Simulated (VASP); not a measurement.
# CoSn: density of states

CoSn (space group P6/mmm, No. 191); a = 5.294 Å and c = 4.228 Å. A PBE calculation by VASP (9 × 9 × 9 k-points). The cell was relaxed with PBE. Zero is the Fermi level.

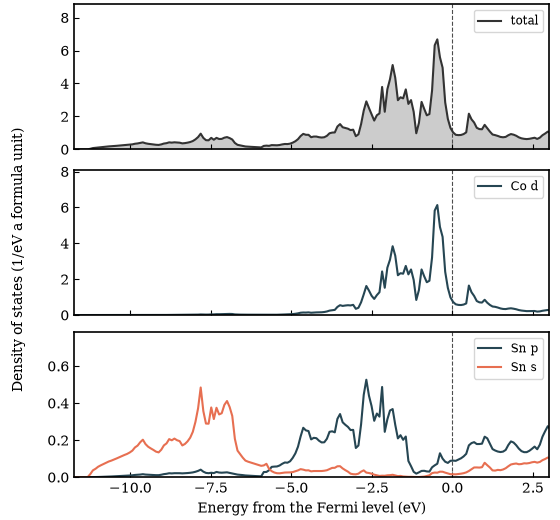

The density of states at the Fermi level is 1.1 per eV and formula unit; within 0.3 eV of it the states are mostly Co d (about 80 %). That is little beside the 3.3 that the 2 eV below average. By $\gamma = \pi^2 k_B^2 N(E_F)/3$ this means an electronic heat capacity of 2.7 mJ/(mol K²) times the temperature, before electron–phonon coupling raises it. The filled states reach without a break from zero down to about −11.2 eV and hold 13 electrons a formula unit; taken together they are mostly Co d (about 60 %). The run's other 10 electrons a formula unit lie deeper. The run allowed for magnetic moments and ended with none. The curves by orbital and the shares of the total count only what lies inside spheres round the atoms; the rest lies between them. Spin–orbit coupling is left out; with Sn in the crystal it would split and shift some of these bands.

The run (VASP, SCF and DOS, PBE, spin-polarised, CoSn, 6 atoms, k-mesh 9×9×9, cutoff 400 eV) took 30 s on 8 MPI ranks of Intel Xeon 6975P-C (Granite Rapids), shared host.
